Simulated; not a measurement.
# H_i (8-fold void) (+1) in a 81-atom cell of Be2C (Fm-3m)

How does the lattice of Be2C (Fm-3m) respond to H_i (8-fold void) at charge +1, and which states lie at the filling edge? The model is a cell of 81 host atoms with 1 H put in.

Program: an electronic-structure code. Level of theory: plane-wave PAW DFT, PBE; relaxation and single points of a defect supercell at fixed charge in a uniform background. Results are calculated unless marked as measured.

### Step 1. The structure

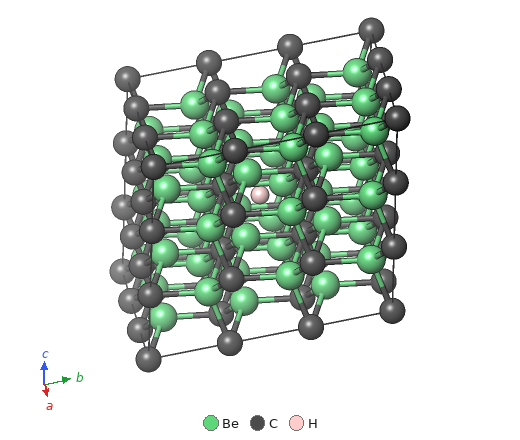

Start, viewed slightly off an axis; beryllium green, carbon dark grey, hydrogen pink. Some periodic images of atoms are drawn too.

The cell holds 82 atoms: 54 Be, 27 C and 1 H. Its edges and angles: a = 9.182 Å, b = 9.182 Å, c = 9.182 Å, α = 60.0°, β = 60.0°, γ = 60.0°. It derives from Be2C (space group Fm-3m). Nearest the centre at fractional (0.167, 0.833, 0.833): H82 at 0.00 Å, Be22 at 1.87 Å, Be16 at 1.87 Å, Be26 at 1.87 Å, Be53 at 1.87 Å, Be20 at 1.87 Å, Be79 at 1.87 Å, Be25 at 1.87 Å. The cell carries charge +1.

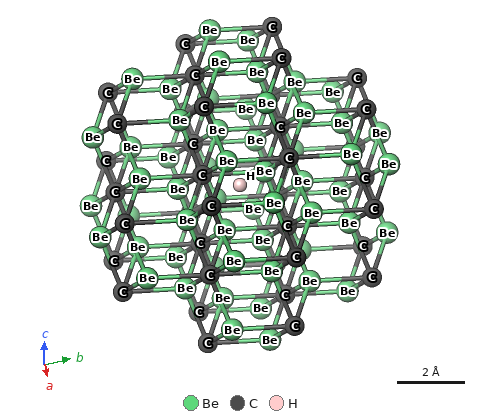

The atoms within 5 Å of the centre.

Structure file:

```xyz
82
Lattice="0.0000 6.4926 6.4926 6.4926 0.0000 6.4926 6.4926 6.4926 0.0000" Properties=species:S:1:pos:R:3 pbc="T T T"
Be    3.2463    3.2463    3.2463
Be    1.0821    1.0821    1.0821
C     0.0000    0.0000    0.0000
Be    5.4105    5.4105    3.2463
Be    3.2463    3.2463    1.0821
C     2.1642    2.1642    0.0000
Be    7.5747    7.5747    3.2463
Be    5.4105    5.4105    1.0821
C     4.3284    4.3284    0.0000
Be    5.4105    3.2463    5.4105
Be    3.2463    1.0821    3.2463
C     2.1642    0.0000    2.1642
Be    7.5747    5.4105    5.4105
Be    5.4105    3.2463    3.2463
C     4.3284    2.1642    2.1642
Be    9.7389    7.5747    5.4105
Be    7.5747    5.4105    3.2463
C     6.4926    4.3284    2.1642
Be    7.5747    3.2463    7.5747
Be    5.4105    1.0821    5.4105
C     4.3284    0.0000    4.3284
Be    9.7389    5.4105    7.5747
Be    7.5747    3.2463    5.4105
C     6.4926    2.1642    4.3284
Be   11.9031    7.5747    7.5747
Be    9.7389    5.4105    5.4105
C     8.6568    4.3284    4.3284
Be    3.2463    5.4105    5.4105
Be    1.0821    3.2463    3.2463
C     0.0000    2.1642    2.1642
Be    5.4105    7.5747    5.4105
Be    3.2463    5.4105    3.2463
C     2.1642    4.3284    2.1642
Be    7.5747    9.7389    5.4105
Be    5.4105    7.5747    3.2463
C     4.3284    6.4926    2.1642
Be    5.4105    5.4105    7.5747
Be    3.2463    3.2463    5.4105
C     2.1642    2.1642    4.3284
Be    7.5747    7.5747    7.5747
Be    5.4105    5.4105    5.4105
C     4.3284    4.3284    4.3284
Be    9.7389    9.7389    7.5747
Be    7.5747    7.5747    5.4105
C     6.4926    6.4926    4.3284
Be    7.5747    5.4105    9.7389
Be    5.4105    3.2463    7.5747
C     4.3284    2.1642    6.4926
Be    9.7389    7.5747    9.7389
Be    7.5747    5.4105    7.5747
C     6.4926    4.3284    6.4926
Be   11.9031    9.7389    9.7389
Be    9.7389    7.5747    7.5747
C     8.6568    6.4926    6.4926
Be    3.2463    7.5747    7.5747
Be    1.0821    5.4105    5.4105
C     0.0000    4.3284    4.3284
Be    5.4105    9.7389    7.5747
Be    3.2463    7.5747    5.4105
C     2.1642    6.4926    4.3284
Be    7.5747   11.9031    7.5747
Be    5.4105    9.7389    5.4105
C     4.3284    8.6568    4.3284
Be    5.4105    7.5747    9.7389
Be    3.2463    5.4105    7.5747
C     2.1642    4.3284    6.4926
Be    7.5747    9.7389    9.7389
Be    5.4105    7.5747    7.5747
C     4.3284    6.4926    6.4926
Be    9.7389   11.9031    9.7389
Be    7.5747    9.7389    7.5747
C     6.4926    8.6568    6.4926
Be    7.5747    7.5747   11.9031
Be    5.4105    5.4105    9.7389
C     4.3284    4.3284    8.6568
Be    9.7389    9.7389   11.9031
Be    7.5747    7.5747    9.7389
C     6.4926    6.4926    8.6568
Be   11.9031   11.9031   11.9031
Be    9.7389    9.7389    9.7389
C     8.6568    8.6568    8.6568
H    10.8210    6.4926    6.4926
```

Known beforehand: the electronic dielectric constant, 6.98, and the static one, 14.93, computed on the host (DFPT, PBE).

The cell's shortest repeat is 9.2 Å.

### Step 2. Relaxing the atoms, PBE

The atoms start from small random displacements, which break the site symmetry. Forces are taken at the zone centre alone. The cell holds 1 electron fewer than the neutral one, with a uniform background that keeps it neutral on the whole.

The input, qp1.relax/input.yaml:

```yaml
crystal:
  lattice:
    - [0.0, 2.16419706, 2.16419706]
    - [2.16419706, 0.0, 2.16419706]
    - [2.16419706, 2.16419706, 0.0]
  atoms:
    - { symbol: Be, position: [0.75, 0.75, 0.75] }
    - { symbol: Be, position: [0.25, 0.25, 0.25] }
    - { symbol: C, position: [0.0, 0.0, 0.0] }
  supercell: [3, 3, 3]
  defects:
    - { interstitial: { symbol: H, position: [0.166667, 0.833333, 0.833333] } }
total_charge: 1
basis:
  ecutwfc: 420
  xc_grid: 2
hamiltonian:
  xc: pbe
kpoints:
  mp_grid: { grid: [1, 1, 1] }
scf:
  occupations: { method: fixed }
  max_iter: 60
output:
  forces: true
  charged_corrections: { epsilon: 6.98, static_epsilon: 14.93 }
relax:
  f_tol: 0.02
  max_steps: 80
  random_displacement: { seed: 8768 }
checkpoint:
  write: "../qp1.relax.run"
  compress: false
  write_wavefunctions: true
  write_every: 100000
```

Run with:

```console
dft run input.yaml --threads 2 --pin off --max-ram 3768MiB --backend cpu --events-out ev --progress --plain --runs-dir out
```

Numbers of over 12 decimals in the logs are rounded to 6 here.

The log of the run:

```text
[... repeated set-up lines and file paths are left out, and long positions are rounded to six places ...]
Engine: dft, aarch64-unknown-linux-gnu
Pseudopotentials: kind: paw
Pseudopotential: Be, paw, valence charge 2, recommended cutoff 420 eV (normal), Be.paw
Pseudopotential: C, paw, valence charge 4, recommended cutoff 420 eV (normal), C.paw
Pseudopotential: H, paw, valence charge 1, recommended cutoff 420 eV (normal), H.paw
Functional definition: PBE
  parameter kappa = 0.804
  parameter beta = 0.066725
  exchange = pbe_x(kappa = kappa, mu = beta*pi^2/3)
  correlation = pbe_c(beta = beta)
Crystal: 82 atoms, lattice volume = 547.374 Å³
Basis set: ecut = 420 eV, 10777 PW (Γ), exchange–correlation on 128×128×128 points (8 copies of the dense FFT grid, shifted against one another)
Bands: 190, of which v1, the nominal top of the filled ones, is band 108 counted from 1 (107 counted from 0)
Symmetry: 1 space group operations
k-points: 1
Non-local potential: Be, projectors of the file, l = 0: 2, l = 1: 2, l = 2: 1
Non-local potential: C, projectors of the file, l = 0: 2, l = 1: 2, l = 2: 1
Non-local potential: H, projectors of the file, l = 0: 2, l = 1: 1
PAW form: soft (Blöchl's): semilocal exchange-correlation on the pseudo side does not see the compensation charge
PAW one-centre angular grid: Be, 110 points (default); XC on 64 Gauss nodes
PAW one-centre angular grid: C, 110 points (default); XC on 64 Gauss nodes
PAW one-centre angular grid: H, 110 points (default); XC on 64 Gauss nodes
Initial density: superposition of atomic densities (neutral atoms scaled as one to the charged cell's electrons: chi_scale 0, normalization atom), corrected by the library's trained network
Initial wavefunctions: pseudopotential atomic-orbital guess
Functional: x = pbe(κ = 0.804, μ = 0.219515), c = pbe(β = 0.066725)
SCF iter   1: F=—  HF=-11811.594362 eV  |F-HF|=—  |Δ(HF+E_count)|=         —  Δρ=1.84e-2  dr2=3.75e0  ethr=1.77e-3  ⟨swp⟩=5.0  Hψ=817  notcnv=0  defer=80
preconditioner: auto → Resta (q_TF=auto, 2.337 Å⁻¹)  ε∞=3.9  [insulator: Δε(μ)=0.043 eV  Ē_g=13.709 eV  n_scr=112 (ndim 8)  ℏωp=23.3 eV  f_vac=0.000  ε∞_Penn≈3.9]
SCF iter   2: F=—  HF=-11811.058838 eV  |F-HF|=—  |Δ(HF+E_count)|=   5.36e-1  Δρ=1.74e-2  dr2=3.59e0  ethr=1.73e-3  ⟨swp⟩=3.0  Hψ=281  notcnv=0  defer=80
SCF iter   3: F=—  HF=-11810.975579 eV  |F-HF|=—  |Δ(HF+E_count)|=   8.33e-2  Δρ=1.13e-2  dr2=1.36e0  ethr=1.66e-3  ⟨swp⟩=2.0  Hψ=199  notcnv=0  defer=76
SCF iter   4: F=—  HF=-11810.829498 eV  |F-HF|=—  |Δ(HF+E_count)|=   1.46e-1  Δρ=9.19e-3  dr2=6.52e-1  ethr=6.31e-4  ⟨swp⟩=2.0  Hψ=115  notcnv=0  defer=76
SCF iter   5: F=—  HF=-11810.792546 eV  |F-HF|=—  |Δ(HF+E_count)|=   3.70e-2  Δρ=6.71e-3  dr2=2.23e-1  ethr=3.02e-4  ⟨swp⟩=1.0  Hψ=198  notcnv=0  defer=76
SCF iter   6: F=—  HF=-11810.819857 eV  |F-HF|=—  |Δ(HF+E_count)|=   2.73e-2  Δρ=8.84e-3  dr2=6.77e-1  ethr=1.03e-4  ⟨swp⟩=3.0  Hψ=222  notcnv=0  defer=78  recentre
SCF iter   7: F=—  HF=-11810.781781 eV  |F-HF|=—  |Δ(HF+E_count)|=   3.81e-2  Δρ=4.48e-3  dr2=9.31e-2  ethr=1.03e-4  ⟨swp⟩=2.0  Hψ=116  notcnv=0  defer=77
SCF iter   8: F=—  HF=-11810.832425 eV  |F-HF|=—  |Δ(HF+E_count)|=   5.06e-2  Δρ=9.42e-3  dr2=6.20e-1  ethr=4.31e-5  ⟨swp⟩=2.0  Hψ=206  notcnv=0  defer=80  recentre
SCF iter   9: F=—  HF=-11810.784957 eV  |F-HF|=—  |Δ(HF+E_count)|=   4.75e-2  Δρ=8.49e-3  dr2=5.34e-1  ethr=4.31e-5  ⟨swp⟩=3.0  Hψ=222  notcnv=0  defer=78
SCF iter  10: F=—  HF=-11810.795817 eV  |F-HF|=—  |Δ(HF+E_count)|=   1.09e-2  Δρ=1.12e-2  dr2=1.37e0  ethr=4.31e-5  ⟨swp⟩=2.0  Hψ=115  notcnv=0  defer=76  recentre
[...]
SCF iter  51: F=—  HF=-11810.773641 eV  |F-HF|=—  |Δ(HF+E_count)|=   3.14e-6  Δρ=6.79e-3  dr2=4.10e-1  ethr=2.15e-5  ⟨swp⟩=1.0  Hψ=114  notcnv=0  defer=76
SCF iter  52: F=—  HF=-11810.773673 eV  |F-HF|=—  |Δ(HF+E_count)|=   3.20e-5  Δρ=6.03e-3  dr2=3.21e-1  ethr=2.15e-5  ⟨swp⟩=1.0  Hψ=114  notcnv=0  defer=76
SCF iter  53: F=—  HF=-11810.773647 eV  |F-HF|=—  |Δ(HF+E_count)|=   2.65e-5  Δρ=5.58e-3  dr2=2.57e-1  ethr=2.15e-5  ⟨swp⟩=1.0  Hψ=114  notcnv=0  defer=76
SCF iter  54: F=—  HF=-11810.773634 eV  |F-HF|=—  |Δ(HF+E_count)|=   1.28e-5  Δρ=4.98e-3  dr2=2.00e-1  ethr=2.15e-5  ⟨swp⟩=1.0  Hψ=114  notcnv=0  defer=76
SCF iter  55: F=—  HF=-11810.773649 eV  |F-HF|=—  |Δ(HF+E_count)|=   1.53e-5  Δρ=6.61e-3  dr2=3.12e-1  ethr=2.15e-5  ⟨swp⟩=1.0  Hψ=114  notcnv=0  defer=76
SCF iter  56: F=—  HF=-11810.773653 eV  |F-HF|=—  |Δ(HF+E_count)|=   3.31e-6  Δρ=6.90e-3  dr2=3.94e-1  ethr=2.15e-5  ⟨swp⟩=1.0  Hψ=114  notcnv=0  defer=76
SCF iter  57: F=—  HF=-11810.773626 eV  |F-HF|=—  |Δ(HF+E_count)|=   2.70e-5  Δρ=3.64e-3  dr2=7.41e-2  ethr=2.15e-5  ⟨swp⟩=1.0  Hψ=114  notcnv=0  defer=76
SCF iter  58: F=—  HF=-11810.773958 eV  |F-HF|=—  |Δ(HF+E_count)|=   3.33e-4  Δρ=4.58e-3  dr2=1.52e-1  ethr=2.15e-5  ⟨swp⟩=1.0  Hψ=308  notcnv=0
SCF iter  59: F=—  HF=-11810.773958 eV  |F-HF|=—  |Δ(HF+E_count)|=   3.01e-7  Δρ=3.45e-3  dr2=5.94e-2  ethr=2.15e-5  ⟨swp⟩=1.0  Hψ=308  notcnv=0
SCF iter  60: F=—  HF=-11810.774117 eV  |F-HF|=—  |Δ(HF+E_count)|=   1.59e-4  Δρ=6.62e-3  dr2=3.92e-1  ethr=2.15e-5  ⟨swp⟩=1.0  Hψ=308  notcnv=0  recentre
Error: did not converge after 60 iterations: dr2 = 3.92e-1 (threshold 1.00e-5), under the density mixer `msr1`, which `scf.mixing.algorithm: auto` chose by the deck's other keys (type `scf.mixing.algorithm: msr1` to keep it); [...]
```

Elapsed: 16 s, on 2 threads of Arm Neoverse V2, shared host; peak memory 0.62 GiB.

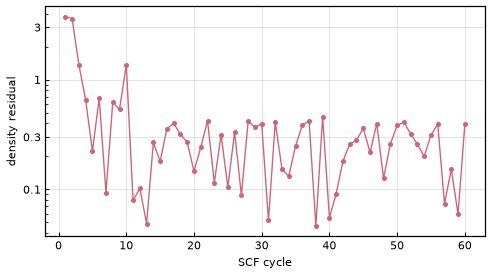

Residual by cycle in this run.

No converged result was reached; the numbers in the log don't describe the system.

After 60 cycles the residual stands at 0.39, against 0.052 at cycle 31 and a least value of 0.046. The cap of 60 cycles in the input ended the loop.

The program's message: “Error: did not converge after 60 iterations: dr2 = 3.92e-1 (threshold 1.00e-5), under the density mixer `msr1`, which `scf.mixing.algorithm: auto` chose by the deck's other keys (type `scf.mixing.algo …”

### Step 3. Relaxing the atoms

The atoms start from small random displacements, which break the site symmetry. Forces are taken at the zone centre alone. The cell holds 1 electron fewer than the neutral one, with a uniform background that keeps it neutral on the whole.

The mend: a small smearing, so that levels that cross can share an electron.

qp1.relax_smeared/input.yaml, as its differences from qp1.relax/input.yaml of step 2:

```diff
@@ -21,3 +21,3 @@
 scf:
-  occupations: { method: fixed }
+  occupations: { method: fermi_dirac, width: 0.01 }
   max_iter: 60
@@ -31,3 +31,3 @@
 checkpoint:
-  write: "../qp1.relax.run"
+  write: "../qp1.relax_smeared.run"
   compress: false
```

The log of the run:

```text
[...]
Crystal: 82 atoms, lattice volume = 547.374 Å³
Basis set: ecut = 420 eV, 10777 PW (Γ), exchange–correlation on 128×128×128 points (8 copies of the dense FFT grid, shifted against one another)
Bands: 190, of which v1, the nominal top of the filled ones, is band 108 counted from 1 (107 counted from 0)
Symmetry: 1 space group operations
k-points: 1
[...]
SCF iter   1: F=—  HF=-11811.598818 eV  |F-HF|=—  |Δ(HF+E_count)|=         —  Δρ=1.81e-2  dr2=3.68e0  ethr=1.77e-3  ⟨swp⟩=10.0  Hψ=1128  notcnv=0  defer=33
[...]
SCF iter  16: F=-11810.802022 eV  HF=-11810.802026 eV  |F-HF|=3.47e-6  |Δ(HF+E_count)|=   1.49e-6  Δρ=1.88e-5  dr2=4.08e-6  ethr=4.63e-9  ⟨swp⟩=2.0  Hψ=309  notcnv=0
SCF 1 converged in 16 iterations: F = -11810.802022 eV  dr2 = 4.08e-6
[...]
relax step   1: F+E_penalty+E_count = -11810.80202246 eV  Δ(F+E_penalty+E_count) = +0.000e0 eV  max|allowed force component| = 2.082e0 eV/Å  Δτ_max = 0.0000 Å  (16 SCF iters, dr2 threshold 1.00e-5 eV, accepted)
[... the SCF cycles and remarks between the steps are left out from here to the last step ...]
relax step   2: F+E_penalty+E_count = -11813.85038046 eV  Δ(F+E_penalty+E_count) = -3.048e0 eV  max|allowed force component| = 1.020e0 eV/Å  Δτ_max = 0.0991 Å  (9 SCF iters, dr2 threshold 1.00e-4 eV, accepted)
relax step   3: F+E_penalty+E_count = -11815.17170948 eV  Δ(F+E_penalty+E_count) = -1.321e0 eV  max|allowed force component| = 3.011e-1 eV/Å  Δτ_max = 0.0935 Å  (6 SCF iters, dr2 threshold 6.50e-5 eV, accepted)
relax step   4: F+E_penalty+E_count = -11814.60164286 eV  Δ(F+E_penalty+E_count) = +5.701e-1 eV  max|allowed force component| = 7.578e-1 eV/Å  Δτ_max = 0.0868 Å  (6 SCF iters, dr2 threshold 7.91e-6 eV, rejected (line search))
relax step   5: F+E_penalty+E_count = -11815.22024591 eV  Δ(F+E_penalty+E_count) = -4.854e-2 eV  max|allowed force component| = 9.245e-2 eV/Å  Δτ_max = 0.0204 Å  (8 SCF iters, accepted)
relax step   6: F+E_penalty+E_count = -11815.23293856 eV  Δ(F+E_penalty+E_count) = -1.269e-2 eV  max|allowed force component| = 9.915e-2 eV/Å  Δτ_max = 0.0298 Å  (5 SCF iters, dr2 threshold 7.46e-7 eV, accepted)
relax step   7: F+E_penalty+E_count = -11815.23935143 eV  Δ(F+E_penalty+E_count) = -6.413e-3 eV  max|allowed force component| = 5.168e-2 eV/Å  Δτ_max = 0.0122 Å  (5 SCF iters, dr2 threshold 9.27e-7 eV, accepted)
relax step   8: F+E_penalty+E_count = -11815.24127020 eV  Δ(F+E_penalty+E_count) = -1.919e-3 eV  max|allowed force component| = 2.076e-2 eV/Å  Δτ_max = 0.0036 Å  (5 SCF iters, dr2 threshold 7.26e-7 eV, accepted)
relax step   9: F+E_penalty+E_count = -11815.23978038 eV  Δ(F+E_penalty+E_count) = +1.490e-3 eV  max|allowed force component| = 3.613e-2 eV/Å  Δτ_max = 0.0088 Å  (5 SCF iters, rejected (line search))
SCF iter   1: F=—  HF=-11815.241886 eV  |F-HF|=—  |Δ(HF+E_count)|=         —  Δρ=8.12e-4  dr2=2.47e-3  ethr=1.18e-5  ⟨swp⟩=4.0  Hψ=424  notcnv=0  defer=76
[...]
SCF iter   5: F=-11815.241493 eV  HF=-11815.241493 eV  |F-HF|=5.81e-9  |Δ(HF+E_count)|=   4.77e-7  Δρ=2.81e-6  dr2=2.72e-8  ethr=4.63e-11  ⟨swp⟩=3.0  Hψ=523  notcnv=0
SCF 10 converged in 5 iterations: F = -11815.241493 eV  dr2 = 2.72e-8
relax step  10: F+E_penalty+E_count = -11815.24149285 eV  Δ(F+E_penalty+E_count) = -2.227e-4 eV  max|allowed force component| = 8.302e-3 eV/Å  Δτ_max = 0.0044 Å  (5 SCF iters, accepted)
NSCF: frozen V_eff on 1 k-points
the band table was solved once a step of the walk had ended and its energy, with any forces and stress, was formed, with the checks that follow a solve (1051 applications of the Hamiltonian). They found nothing against the state; [...]
SCF converged after 5 iterations
Free energy (F): -11815.241493 eV
[...]
Internal energy: -11815.239919 eV  (E = F + TS)
E sigma→0 (E₀):  -11815.240706 eV
Entropy (-TS):   -0.001574 eV (-0.019 meV/atom)
Fermi energy:    9.706306 eV
[...]
--- Forces (eV/Å), atoms counted from 1 ---
  atom   1  Be    -0.00130539     0.00000573     0.00092540
  atom   2  Be     0.00119005    -0.00247637    -0.00149563
  [... 5 atoms left out ...]
  atom   8  Be    -0.00094922    -0.00811757    -0.00099964
  [... 7 atoms left out ...]
  atom  16  Be     0.00823395    -0.00202500     0.00830223
  [... 3 atoms left out ...]
  atom  20  Be    -0.00664388    -0.00324954    -0.00332332
  [... 1 atom left out ...]
  atom  22  Be     0.00540497     0.00630701     0.00167257
  [... 2 atoms left out ...]
  atom  25  Be    -0.00382833     0.00062786    -0.00720128
  atom  26  Be     0.00406334     0.00673283     0.00443492
  [... 26 atoms left out ...]
  atom  53  Be    -0.00580537    -0.00361656    -0.00668313
  atom  54  C     -0.00329638     0.00089337     0.00218576
  [... 24 atoms left out ...]
  atom  79  Be     0.00152267     0.00649678     0.00404157
  [... 2 atoms left out ...]
  atom  82  H     -0.00040293     0.00146253     0.00185697
  max |Σ_I F_I| component: 3.12e-5 eV/Å
--- Charged-cell corrections in eV (Makov–Payne, q = +1.000 e, ε = 14.930) ---
  F (periodic)     = -11815.241493  (uncorrected; the corrections below are reported, never added to it)
  E_corr1          = +0.170271  (monopole, q²α_M/2εL)
  F Makov-Payne    = -11815.071222  (F + E_corr1; no measured alignment; for a localised charge, not one spread in a band: unchecked)
  no potential alignment in this run, which stands beside a crystal: run the host's input off dft write-host-input, and read the two finished runs by dft place-levels (neither reads a slab, a wire or a sheet, whose cell leaves a vacuum)
--- Band table (eV) ---
[...]
--- Relaxed structure (10 steps of the walk, 8 accepted, 0 SCFs on fresh bases) ---
  F+E_penalty+E_count = -11815.24149285 eV   max|allowed force component| = 8.302e-3 eV/Å
  atoms:
    - { symbol: Be, position: [0.249584, 0.248616, 0.249423] }
    - { symbol: Be, position: [0.083604, 0.083528, 0.084338] }
    [... 5 atoms left out ...]
    - { symbol: Be, position: [0.085911, 0.077113, 0.752780] }
    [... 7 atoms left out ...]
    - { symbol: Be, position: [0.247715, 0.588081, 0.914598] }
    [... 3 atoms left out ...]
    - { symbol: Be, position: [0.085829, 0.751953, 0.078105] }
    [... 1 atom left out ...]
    - { symbol: Be, position: [0.247687, 0.913744, 0.588969] }
    [... 2 atoms left out ...]
    - { symbol: Be, position: [0.246594, 0.912724, 0.913448] }
    - { symbol: Be, position: [0.086902, 0.752978, 0.753771] }
    [... 26 atoms left out ...]
    - { symbol: Be, position: [0.411206, 0.751951, 0.752722] }
    - { symbol: C, position: [0.337517, 0.662056, 0.662869] }
    [... 24 atoms left out ...]
    - { symbol: Be, position: [0.922147, 0.913752, 0.914537] }
    [... 2 atoms left out ...]
    - { symbol: H, position: [0.166644, 0.832931, 0.833612] }
```

Run time: 51 s. Hardware: 2 threads; peak memory 0.68 GiB.

Relaxation path:

| step | energy less that of the first step (eV) | largest force component (eV/Å) |
| --- | --- | --- |
| 1 | 0.0000 | 2.0824 |
| 2 | -3.0484 | 1.0195 |
| 3 | -4.3697 | 0.3011 |
| 4 | -3.7996 | 0.7578 |
| 5 | -4.4182 | 0.0925 |
| 6 | -4.4309 | 0.0992 |
| 7 | -4.4373 | 0.0517 |
| 8 | -4.4392 | 0.0208 |
| 9 | -4.4378 | 0.0361 |
| 10 | -4.4395 | 0.0083 |

Relaxation steps 4, 9 were tried and not accepted.

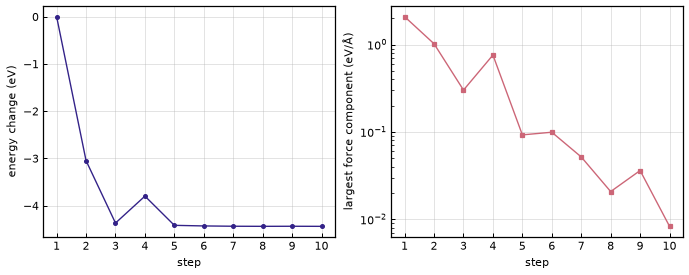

Energy and largest force along the relaxation.

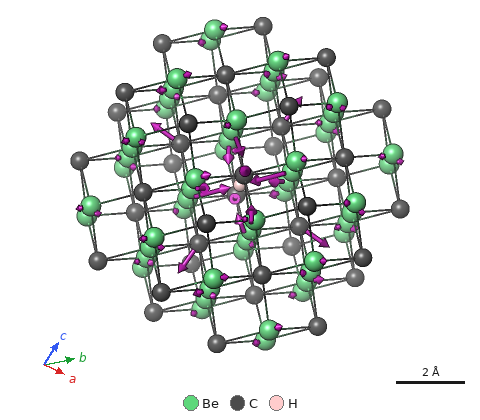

Displacements in the relaxation from the typed sites near the centre, exaggerated, the mean shift taken out; the longest in the cell stands for 0.08 Å.

The atoms that moved most (Å, from the sites as typed, ahead of the random displacement, the mean shift of all atoms taken out):

| atom | dx | dy | dz | length |
| --- | --- | --- | --- | --- |
| Be26 | 0.045 | 0.045 | 0.045 | 0.079 |
| Be25 | -0.045 | -0.045 | -0.045 | 0.078 |
| C3 | 0.054 | 0.000 | 0.000 | 0.054 |
| C36 | 0.000 | 0.000 | 0.053 | 0.053 |
| C9 | 0.000 | -0.053 | 0.000 | 0.053 |
| C21 | 0.000 | 0.000 | -0.053 | 0.053 |
| C48 | 0.000 | 0.053 | 0.000 | 0.053 |
| C54 | -0.053 | 0.000 | 0.000 | 0.053 |

The largest force component ends at 0.0083 eV/Å, within the tolerance of 0.02 eV/Å. The energy fell by 4.44 eV, counted from the randomly displaced start.

Neighbours of H82 at the end:

| atom | distance (Å) |
| --- | --- |
| Be26 | 1.796 |
| Be25 | 1.796 |
| Be8 | 1.831 |
| Be20 | 1.833 |
| Be79 | 1.833 |
| Be53 | 1.834 |
| Be22 | 1.834 |
| Be16 | 1.836 |

(Part 1 of 2 ends here.)

[Logs are printed without paths, hosts, clocks, repeated set-up lines and the standing remarks that a program may print on its own settings, such as how far it seeks lower states.]

[Hosts, paths, dates, database ids (printed as entryN), source tags and the programs' standing remarks are cut or masked in the printed files.]

[A defect's name tells the site on which it was built; relaxed atoms can leave that site.]

[For some hosts the program warned that the k-mesh of the response run may be too coarse for force constants and the static dielectric constant; such warnings are not shown here.]
